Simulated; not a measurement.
# LiLuO₂: electron bands

LiLuO₂, trigonal, space group R3̄m (No. 166); a = 3.250 Å and c = 14.897 Å. The bands below were computed with PBEsol (a plane-wave cutoff of 420 eV and 9 × 9 × 9 k-points). Dots are the computed points. Zero is the top of the valence band.

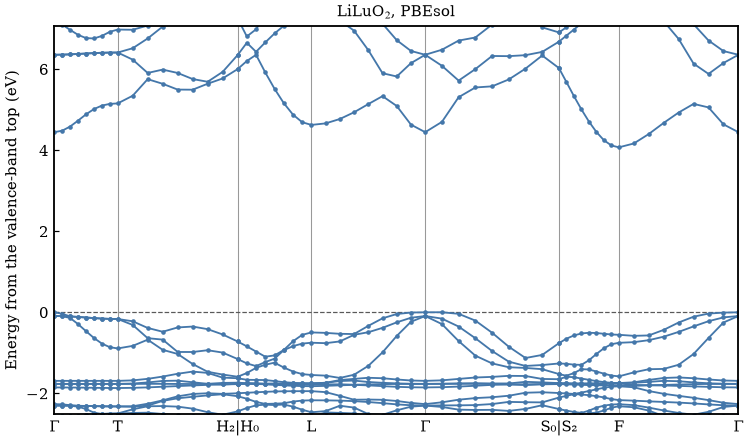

**Where on the path does the valence band peak?** At Γ.

**Where is the bottom of the conduction band?** At F.

**Is the gap on this path direct, and how large is it?** Indirect, 4.07 eV; the smallest vertical gap is 4.44 eV.

PBEsol as a rule gives too small a gap, so the measured one is probably larger. Whether LiLuO₂ takes this structure at room conditions isn't tested here.

Run times and hardware (PBEsol, LiLuO2, 4 atoms, k-mesh 9×9×9, cutoff 420 eV), all on 2 threads of Arm Neoverse V2, shared host:

| run | dense mesh | wall time |
| --- | --- | --- |
| cell relaxation | – | 9.7 s |
| SCF, dense-mesh levels and bands, from a saved state | 18×18×18 | 15 s |
